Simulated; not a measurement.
# Ti: a line through a two-coordinate scan

How does the energy of Ti (Fm-3m, No. 225; 1 atom in the cell) vary with volume per atom, at total spin moment of the cell, held fixed = 0.500 μB?

This is Ti in the fcc structure; at room conditions it is hcp.

Computed with an electronic-structure code (DFT LDA, scalar-relativistic, plane waves, PAW, unless a step's input says otherwise).

28 further runs of the same task are left out: 28 set aside as unsound or not needed.

**1. The structure to begin with**

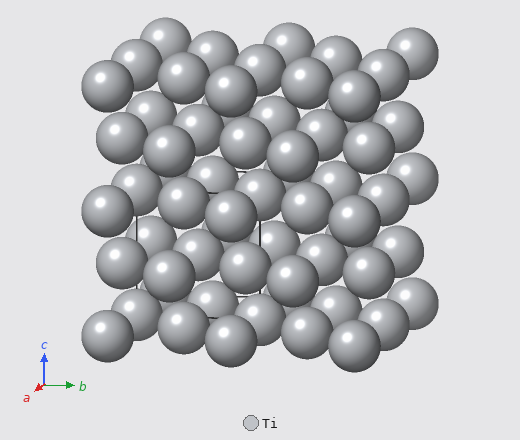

Start, viewed slightly off an axis; titanium light grey. 2×2×2 cells are drawn. Atoms on the faces are drawn again on the opposite ones. The cell drawn here is the conventional one.

As a file:

```xyz
1
Lattice="0.0000 2.0005 2.0005 2.0005 0.0000 2.0005 2.0005 2.0005 0.0000" Properties=species:S:1:pos:R:3 pbc="T T T"
Ti    0.0000    0.0000    0.0000
```

This cell was relaxed beforehand with the same method: volume 16.01 Å³/atom, gap on the mesh none (metal).

**2. What is varied**

The energy is mapped over volume and a fixed ferromagnetic moment.

First coordinate, volume per atom: 7 values from 13.13 to 18.89 Å³. Second coordinate, total spin moment of the cell, held fixed: 9 values from 0.000 to 1.000 μB.

Nothing else is relaxed (shape and fractional coordinates fixed). Points are written as (first, second).

**3. Grid point (13.13 Å³, 0.500 μB)**

Input file input.yaml:

```yaml
crystal:
  lattice:
    - [0.0, 1.8724558086, 1.8724558086]
    - [1.8724558086, 0.0, 1.8724558086]
    - [1.8724558086, 1.8724558086, 0.0]
  atoms:
    - { symbol: Ti, position: [0.0, 0.0, 0.0], spin: 0.5 }
basis:
  ecutwfc: 520.0
kpoints:
  mp_grid: { grid: [22, 22, 22] }
hamiltonian:
  xc: lda
scf:
  occupations: { method: gaussian, width: 0.15 }
  lower_state_search: "off"
output:
  forces: true
  stress: true
  eigenvalues: true
  populations: true
magnetization:
  spin_polarized: true
  initial_magnetization: 0.5
  spin_locking: { lock_magnetization: hard }
```

The run is started by

```sh
dft run input.yaml --threads 1 --pin off --max-ram 2048MiB --backend cpu --events-out ev --progress --plain --runs-dir out
```

Standard output (excerpt; [...] marks lines left out):

```text
Warning: output.stress: scf.convergence.dr2_threshold = 1e-7 eV (the SCF's general default) is looser than the 1e-10 eV advised for a printed stress (1e-10 eV for each atom of the cell: 1). What an SCF threshold leaves in a stress goes as its square root, and in the free energy as the [...]
Warning: RAYON_NUM_THREADS=1 ignored (pool sized by the plan → 1); use --threads N
[...]
Pseudopotentials: kind: paw
Pseudopotential: Ti, paw, valence charge 12, recommended cutoff 420 eV (normal), Ti.paw
Functional definition: SPW92
[...]
Crystal: 1 atoms, lattice volume = 13.130 Å³
Basis set: ecut = 520 eV, 339 PW (Γ)
Bands: 11, of which v1, the nominal top of the filled ones, is band 6 counted from 1 (5 counted from 0)
Symmetry: 48 space group operations
Space group: Fm-3m (ITA 225), of the structure as read, at distance tolerance 2.4e-5 Å
Magnetic group: BNS 225.116 (UNI 1618), of the structure as read, at distance tolerance 2.4e-5 Å
k-points: 328 of 10648
[...]
Starting moments: Σ|m| = 0.5 μB on 1 of 1 site
[...]
SCF iter   1: F=—  HF=-2450.039664 eV  |F-HF|=—  |Δ(HF+E_count)|=         —  Δρ=4.18e-2 (↑4.18e-2 ↓1.21e-2)  dr2=3.28e-1  dr2_m=3.07e-2  M=0.500 μB ∫|m|=0.500 μB  β_m=0.30  ethr=2.74e-3  ⟨swp⟩=1.0  Hψ=48613  notcnv=0
[...]
SCF iter   7: F=-2449.936537 eV  HF=-2449.936537 eV  |F-HF|=2.07e-10  |Δ(HF+E_count)|=   8.10e-9  Δρ=1.51e-6 (↑1.51e-6 ↓3.44e-7)  dr2=3.44e-10  dr2_m=5.42e-11  M=0.500 μB ∫|m|=0.500 μB  ethr=3.17e-10  ⟨swp⟩=1.7  Hψ=21594  notcnv=0
the search or the solves at the SCF's close seem to have found levels that the self-consistency loop had missed (the run counts 7). By its estimate they hold under 1e-12 electrons; where the run keeps them, the occupations were computed again with them
[...]
SCF converged after 7 iterations
Stability checked in part: among states of this total moment the steps that led to this state did not find it unstable. No probe was made; neither looks for a lower state of another moment (fixed_total_moment; see scf.lower_state_search)
Magnetization: 0.5000 μB (6.2500 up, 5.7500 down)
Absolute magnetization: 0.5000 μB (∫|ρ↑−ρ↓|)
Spin contamination: 0.0000 ħ² per cell (⟨S²⟩ above its minimum at these occupations)
Per-site moments (μB) at R_I (Å): [(0.36701448067231146, 1.0923216147798902)]
Free energy (F): -2449.936537 eV
[...]
E sigma→0 (E₀):  -2449.929694 eV
Entropy (-TS):   -0.013685 eV (-13.685 meV/atom)
Fermi energy:    17.932662 (↑ 18.172861, ↓ 17.692463) eV
[...]
--- Forces (eV/Å), atoms counted from 1 ---
  atom   1  Ti    -0.00000000    -0.00000000     0.00000000
[...]
--- Stress (GPa, compression-positive) ---
       35.311859      -0.000000       0.000000
        0.000000      35.311859      -0.000000
        0.000000      -0.000000      35.311859
  P = ⅓ Tr σ = 35.3119 GPa (353.119 kbar)
--- Band table (eV; the first three rows and the last of 656) ---
  k-point 0 ↑: bands = ["-37.9772", "-13.6100", "-13.6100", "-13.6100", "11.3548", "18.7163", "18.7163", "18.7163", "21.1137", "21.1137", "34.6233"]
[...]
--- Löwdin populations: 1 site ---
  site symbol       q [e]    m [muB]
     0     Ti     11.9182     0.4771
  spilling = 0.006820 (of n_electrons = 12.000000)
```

It took 6.7 s on 1 thread of Intel Xeon 6975P-C (Granite Rapids), shared host; peak memory 0.43 GiB.

**4. Point (14.09 Å³, 0.500 μB)**

input.yaml, as its differences from that of step 3:

```diff
@@ -2,5 +2,5 @@
   lattice:
-    - [0.0, 1.8724558086, 1.8724558086]
-    - [1.8724558086, 0.0, 1.8724558086]
-    - [1.8724558086, 1.8724558086, 0.0]
+    - [0.0, 1.9170669191, 1.9170669191]
+    - [1.9170669191, 0.0, 1.9170669191]
+    - [1.9170669191, 1.9170669191, 0.0]
   atoms:
```

The run is started by

```sh
dft run input.yaml --threads 1 --pin off --max-ram 2048MiB --backend cpu --events-out ev --progress --plain --runs-dir out
```

Standard output (excerpt; [...] marks lines left out):

```text
[...]
SCF converged after 7 iterations
Stability checked in part: among states of this total moment the steps that led to this state did not find it unstable. No probe was made; neither looks for a lower state of another moment (fixed_total_moment; see scf.lower_state_search)
Magnetization: 0.5000 μB (6.2500 up, 5.7500 down)
Absolute magnetization: 0.5000 μB (∫|ρ↑−ρ↓|, with the PAW one-centre terms)
Spin contamination: 0.0000 ħ² per cell (⟨S²⟩ above its minimum at these occupations)
Per-site moments (μB) at R_I (Å): [(0.3679678761626726, 1.1183460902493105)]
Free energy (F): -2450.102775 eV
[...]
E sigma→0 (E₀):  -2450.095296 eV
Entropy (-TS):   -0.014959 eV (-14.959 meV/atom)
Fermi energy:    16.562159 (↑ 16.765346, ↓ 16.358972) eV
[...]
--- Forces (eV/Å), atoms counted from 1 ---
  atom   1  Ti    -0.00000000    -0.00000000    -0.00000000
[...]
--- Stress (GPa, compression-positive) ---
       20.765179       0.000000       0.000000
        0.000000      20.765179       0.000000
       -0.000000      -0.000000      20.765179
  P = ⅓ Tr σ = 20.7652 GPa (207.652 kbar)
--- Band table (eV; the first three rows and the last of 656) ---
  k-point 0 ↑: bands = ["-39.3928", "-15.2089", "-15.2089", "-15.2089", "10.0311", "17.3364", "17.3364", "17.3364", "19.5225", "19.5225", "32.8599"]
[...]
--- Löwdin populations: 1 site ---
  site symbol       q [e]    m [muB]
     0     Ti     11.9071     0.4735
  spilling = 0.007741 (of n_electrons = 12.000000)
```

Run time: 7.2 s. Hardware: 1 thread of Intel Xeon 6975P-C (Granite Rapids), shared host; peak memory 0.44 GiB.

**5. Grid point (15.05 Å³, 0.500 μB)**

input.yaml, as its differences from that of step 4:

```diff
@@ -2,5 +2,5 @@
   lattice:
-    - [0.0, 1.9170669191, 1.9170669191]
-    - [1.9170669191, 0.0, 1.9170669191]
-    - [1.9170669191, 1.9170669191, 0.0]
+    - [0.0, 1.9596931354, 1.9596931354]
+    - [1.9596931354, 0.0, 1.9596931354]
+    - [1.9596931354, 1.9596931354, 0.0]
   atoms:
```

The run is started by

```sh
dft run input.yaml --threads 1 --pin off --max-ram 2048MiB --backend cpu --events-out ev --progress --plain --runs-dir out
```

Standard output (excerpt; [...] marks lines left out):

```text
Warning: output.stress: scf.convergence.dr2_threshold = 1e-7 eV (the SCF's general default) is looser than the 1e-10 eV advised for a printed stress (1e-10 eV for each atom of the cell: 1). What an SCF threshold leaves in a stress goes as its square root, and in the free energy as the [...]
Warning: RAYON_NUM_THREADS=1 ignored (pool sized by the plan → 1); use --threads N
[...]
[... 3 set-up lines as earlier in the session ...]
[...]
Crystal: 1 atoms, lattice volume = 15.052 Å³
Basis set: ecut = 520 eV, 411 PW (Γ)
Bands: 11, of which v1, the nominal top of the filled ones, is band 6 counted from 1 (5 counted from 0)
[... 1 set-up line as earlier in the session ...]
Space group: Fm-3m (ITA 225), of the structure as read, at distance tolerance 2.5e-5 Å
Magnetic group: BNS 225.116 (UNI 1618), of the structure as read, at distance tolerance 2.5e-5 Å
k-points: 328 of 10648
[...]
Starting moments: Σ|m| = 0.5 μB on 1 of 1 site
[...]
Magnetization: 0.5000 μB (6.2500 up, 5.7500 down)
Absolute magnetization: 0.5000 μB (∫|ρ↑−ρ↓|, with the PAW one-centre terms)
Spin contamination: 0.0001 ħ² per cell (⟨S²⟩ above its minimum at these occupations)
Per-site moments (μB) at R_I (Å): [(0.36923318769333763, 1.1432126516960055)]
Free energy (F): -2450.192413 eV
[...]
E sigma→0 (E₀):  -2450.184256 eV
Entropy (-TS):   -0.016315 eV (-16.315 meV/atom)
Fermi energy:    15.354061 (↑ 15.526826, ↓ 15.181296) eV
[...]
--- Forces (eV/Å), atoms counted from 1 ---
  atom   1  Ti    -0.00000000    -0.00000000    -0.00000000
[...]
--- Stress (GPa, compression-positive) ---
        9.613604      -0.000000      -0.000000
        0.000000       9.613604       0.000000
       -0.000000      -0.000000       9.613604
  P = ⅓ Tr σ = 9.6136 GPa (96.136 kbar)
--- Band table (eV; the first three rows and the last of 656) ---
  k-point 0 ↑: bands = ["-40.6696", "-16.6233", "-16.6233", "-16.6233", "8.9049", "16.1098", "16.1098", "16.1098", "18.1123", "18.1123", "31.2884"]
[...]
--- Löwdin populations: 1 site ---
  site symbol       q [e]    m [muB]
     0     Ti     11.8955     0.4699
  spilling = 0.008710 (of n_electrons = 12.000000)
```

Wall time 7 s (1 thread of Intel Xeon 6975P-C (Granite Rapids), shared host); peak memory 0.46 GiB.

**6. Point (16.01 Å³, 0.500 μB)**

input.yaml, as its differences from that of step 5:

```diff
@@ -2,5 +2,5 @@
   lattice:
-    - [0.0, 1.9596931354, 1.9596931354]
-    - [1.9596931354, 0.0, 1.9596931354]
-    - [1.9596931354, 1.9596931354, 0.0]
+    - [0.0, 2.0005327171, 2.0005327171]
+    - [2.0005327171, 0.0, 2.0005327171]
+    - [2.0005327171, 2.0005327171, 0.0]
   atoms:
```

The run is started by

```sh
dft run input.yaml --threads 1 --pin off --max-ram 2048MiB --backend cpu --events-out ev --progress --plain --runs-dir out
```

Standard output (excerpt; [...] marks lines left out):

```text
[...]
SCF converged after 7 iterations
Stability checked in part: among states of this total moment the steps that led to this state did not find it unstable. No probe was made; neither looks for a lower state of another moment (fixed_total_moment; see scf.lower_state_search)
Magnetization: 0.5000 μB (6.2500 up, 5.7500 down)
Absolute magnetization: 0.5000 μB (∫|ρ↑−ρ↓|, with the PAW one-centre terms)
Spin contamination: 0.0001 ħ² per cell (⟨S²⟩ above its minimum at these occupations)
Per-site moments (μB) at R_I (Å): [(0.37089069857737605, 1.1670369564537415)]
Free energy (F): -2450.223231 eV
[...]
E sigma→0 (E₀):  -2450.214429 eV
Entropy (-TS):   -0.017604 eV (-17.604 meV/atom)
Fermi energy:    14.282844 (↑ 14.430798, ↓ 14.134890) eV
[...]
--- Forces (eV/Å), atoms counted from 1 ---
  atom   1  Ti    -0.00000000     0.00000000     0.00000000
[...]
--- Stress (GPa, compression-positive) ---
        1.037871      -0.000000      -0.000000
        0.000000       1.037871      -0.000000
       -0.000000      -0.000000       1.037871
  P = ⅓ Tr σ = 1.0379 GPa (10.379 kbar)
--- Band table (eV; the first three rows and the last of 656) ---
  k-point 0 ↑: bands = ["-41.8242", "-17.8824", "-17.8824", "-17.8824", "7.9365", "15.0127", "15.0127", "15.0127", "16.8549", "16.8549", "29.8781"]
[...]
--- Löwdin populations: 1 site ---
  site symbol       q [e]    m [muB]
     0     Ti     11.8838     0.4666
  spilling = 0.009685 (of n_electrons = 12.000000)
```

Run time: 8.6 s. Hardware: 1 thread of Intel Xeon 6975P-C (Granite Rapids), shared host; peak memory 0.43 GiB.

**7. The run at (16.97 Å³, 0.500 μB)**

input.yaml, as its differences from that of step 6:

```diff
@@ -2,5 +2,5 @@
   lattice:
-    - [0.0, 2.0005327171, 2.0005327171]
-    - [2.0005327171, 0.0, 2.0005327171]
-    - [2.0005327171, 2.0005327171, 0.0]
+    - [0.0, 2.0397865982, 2.0397865982]
+    - [2.0397865982, 0.0, 2.0397865982]
+    - [2.0397865982, 2.0397865982, 0.0]
   atoms:
```

The run is started by

```sh
dft run input.yaml --threads 1 --pin off --max-ram 2048MiB --backend cpu --events-out ev --progress --plain --runs-dir out
```

Standard output (excerpt; [...] marks lines left out):

```text
[...]
SCF converged after 7 iterations
Stability checked in part: among states of this total moment the steps that led to this state did not find it unstable. No probe was made; neither looks for a lower state of another moment (fixed_total_moment; see scf.lower_state_search)
Magnetization: 0.5000 μB (6.2500 up, 5.7500 down)
Absolute magnetization: 0.5000 μB (∫|ρ↑−ρ↓|, with the PAW one-centre terms)
Spin contamination: 0.0001 ħ² per cell (⟨S²⟩ above its minimum at these occupations)
Per-site moments (μB) at R_I (Å): [(0.37296934011179667, 1.1899362220025442)]
Free energy (F): -2450.208784 eV
[...]
E sigma→0 (E₀):  -2450.199347 eV
Entropy (-TS):   -0.018874 eV (-18.874 meV/atom)
Fermi energy:    13.326432 (↑ 13.453954, ↓ 13.198910) eV
[...]
--- Forces (eV/Å), atoms counted from 1 ---
  atom   1  Ti    -0.00000000    -0.00000000     0.00000000
[...]
--- Stress (GPa, compression-positive) ---
       -5.564742      -0.000000       0.000000
        0.000000      -5.564742       0.000000
        0.000000       0.000000      -5.564742
  P = ⅓ Tr σ = -5.5647 GPa (-55.647 kbar)
--- Band table (eV; the first three rows and the last of 656) ---
  k-point 0 ↑: bands = ["-42.8717", "-19.0104", "-19.0104", "-19.0104", "7.0950", "14.0253", "14.0253", "14.0253", "15.7264", "15.7264", "28.6035"]
[...]
--- Löwdin populations: 1 site ---
  site symbol       q [e]    m [muB]
     0     Ti     11.8724     0.4638
  spilling = 0.010629 (of n_electrons = 12.000000)
```

It took 7.7 s on 1 thread of Intel Xeon 6975P-C (Granite Rapids), shared host; peak memory 0.45 GiB.

**8. Point (17.93 Å³, 0.500 μB)**

input.yaml, as its differences from that of step 7:

```diff
@@ -2,5 +2,5 @@
   lattice:
-    - [0.0, 2.0397865982, 2.0397865982]
-    - [2.0397865982, 0.0, 2.0397865982]
-    - [2.0397865982, 2.0397865982, 0.0]
+    - [0.0, 2.0775383847, 2.0775383847]
+    - [2.0775383847, 0.0, 2.0775383847]
+    - [2.0775383847, 2.0775383847, 0.0]
   atoms:
```

The run is started by

```sh
dft run input.yaml --threads 1 --pin off --max-ram 2048MiB --backend cpu --events-out ev --progress --plain --runs-dir out
```

Standard output (excerpt; [...] marks lines left out):

```text
[...]
SCF converged after 7 iterations
Stability checked in part: among states of this total moment the steps that led to this state did not find it unstable. No probe was made; neither looks for a lower state of another moment (fixed_total_moment; see scf.lower_state_search)
Magnetization: 0.5000 μB (6.2500 up, 5.7500 down)
Absolute magnetization: 0.5000 μB (∫|ρ↑−ρ↓|, with the PAW one-centre terms)
Spin contamination: 0.0001 ħ² per cell (⟨S²⟩ above its minimum at these occupations)
Per-site moments (μB) at R_I (Å): [(0.37537578364494784, 1.2119592209972911)]
Free energy (F): -2450.159605 eV
[...]
E sigma→0 (E₀):  -2450.149530 eV
Entropy (-TS):   -0.020149 eV (-20.149 meV/atom)
Fermi energy:    12.468522 (↑ 12.578809, ↓ 12.358235) eV
[...]
--- Forces (eV/Å), atoms counted from 1 ---
  atom   1  Ti    -0.00000000     0.00000000    -0.00000000
[...]
--- Stress (GPa, compression-positive) ---
      -10.626351      -0.000000      -0.000000
        0.000000     -10.626351       0.000000
        0.000000      -0.000000     -10.626351
  P = ⅓ Tr σ = -10.6264 GPa (-106.264 kbar)
--- Band table (eV; the first three rows and the last of 656) ---
  k-point 0 ↑: bands = ["-43.8234", "-20.0245", "-20.0245", "-20.0245", "6.3589", "13.1337", "13.1337", "13.1337", "14.7102", "14.7102", "27.4469"]
[...]
--- Löwdin populations: 1 site ---
  site symbol       q [e]    m [muB]
     0     Ti     11.8618     0.4615
  spilling = 0.011518 (of n_electrons = 12.000000)
```

Wall time 7.4 s (1 thread of Intel Xeon 6975P-C (Granite Rapids), shared host); peak memory 0.47 GiB.

**9. The run at (18.89 Å³, 0.500 μB)**

input.yaml, as its differences from that of step 8:

```diff
@@ -2,5 +2,5 @@
   lattice:
-    - [0.0, 2.0775383847, 2.0775383847]
-    - [2.0775383847, 0.0, 2.0775383847]
-    - [2.0775383847, 2.0775383847, 0.0]
+    - [0.0, 2.1140031667, 2.1140031667]
+    - [2.1140031667, 0.0, 2.1140031667]
+    - [2.1140031667, 2.1140031667, 0.0]
   atoms:
```

The run is started by

```sh
dft run input.yaml --threads 1 --pin off --max-ram 2048MiB --backend cpu --events-out ev --progress --plain --runs-dir out
```

Standard output (excerpt; [...] marks lines left out):

```text
Warning: output.stress: scf.convergence.dr2_threshold = 1e-7 eV (the SCF's general default) is looser than the 1e-10 eV advised for a printed stress (1e-10 eV for each atom of the cell: 1). What an SCF threshold leaves in a stress goes as its square root, and in the free energy as the [...]
Warning: RAYON_NUM_THREADS=1 ignored (pool sized by the plan → 1); use --threads N
[...]
[... 3 set-up lines as earlier in the session ...]
[...]
Crystal: 1 atoms, lattice volume = 18.895 Å³
Basis set: ecut = 520 eV, 531 PW (Γ)
Bands: 11, of which v1, the nominal top of the filled ones, is band 6 counted from 1 (5 counted from 0)
[... 1 set-up line as earlier in the session ...]
Space group: Fm-3m (ITA 225), of the structure as read, at distance tolerance 2.7e-5 Å
Magnetic group: BNS 225.116 (UNI 1618), of the structure as read, at distance tolerance 2.7e-5 Å
k-points: 328 of 10648
[...]
Starting moments: Σ|m| = 0.5 μB on 1 of 1 site
[...]
Magnetization: 0.5000 μB (6.2500 up, 5.7500 down)
Absolute magnetization: 0.5000 μB (∫|ρ↑−ρ↓|, with the PAW one-centre terms)
Spin contamination: 0.0001 ħ² per cell (⟨S²⟩ above its minimum at these occupations)
Per-site moments (μB) at R_I (Å): [(0.3780711538339036, 1.2332314290643096)]
Free energy (F): -2450.083734 eV
[...]
E sigma→0 (E₀):  -2450.073021 eV
Entropy (-TS):   -0.021425 eV (-21.425 meV/atom)
Fermi energy:    11.692977 (↑ 11.788434, ↓ 11.597521) eV
[...]
--- Forces (eV/Å), atoms counted from 1 ---
  atom   1  Ti    -0.00000000     0.00000000    -0.00000000
[...]
--- Stress (GPa, compression-positive) ---
      -14.495893       0.000000      -0.000000
       -0.000000     -14.495893      -0.000000
       -0.000000      -0.000000     -14.495893
  P = ⅓ Tr σ = -14.4959 GPa (-144.959 kbar)
--- Band table (eV; the first three rows and the last of 656) ---
  k-point 0 ↑: bands = ["-44.6922", "-20.9425", "-20.9425", "-20.9425", "5.7085", "12.3232", "12.3232", "12.3232", "13.7888", "13.7888", "26.3896"]
[...]
--- Löwdin populations: 1 site ---
  site symbol       q [e]    m [muB]
     0     Ti     11.8519     0.4597
  spilling = 0.012343 (of n_electrons = 12.000000)
```

Wall time 8.1 s (1 thread of Intel Xeon 6975P-C (Granite Rapids), shared host); peak memory 0.48 GiB.

**10. What came out**

| volume per atom (Å³) | step | energy (meV/atom) | pressure (GPa) |
| --- | --- | --- | --- |
| 13.13 | 3 | 287 | 35.3 |
| 14.09 | 4 | 120 | 20.8 |
| 15.05 | 5 | 31 | 9.6 |
| 16.01 | 6 | 0 | 1.0 |
| 16.97 | 7 | 14 | −5.6 |
| 17.93 | 8 | 64 | −10.6 |
| 18.89 | 9 | 139 | −14.5 |

Energies count from the lowest point of the line.

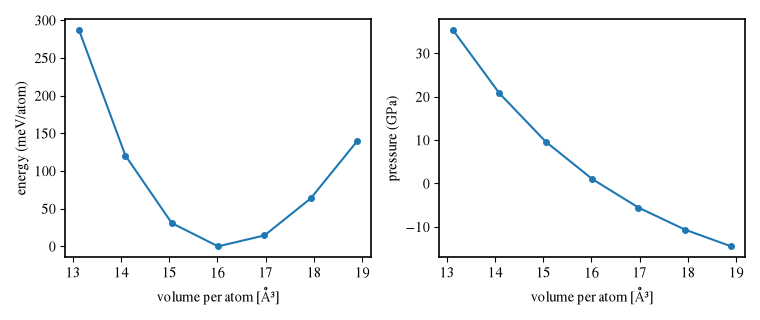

Energy and pressure along the line.

The lowest point of the line is at 16.01 Å³. Three points round the minimum, joined by a parabola, put the minimum at 16.187 Å³, with a curvature of about 49 meV/atom per (Å³)². The well is lopsided: two grid steps out, the energy rises by 120 meV/atom towards smaller values and 64 meV/atom towards larger ones. The highest point computed, at 13.13 Å³, lies 287 meV/atom above the lowest. This is one cut through a surface in two coordinates; the map's lowest point lies off it.
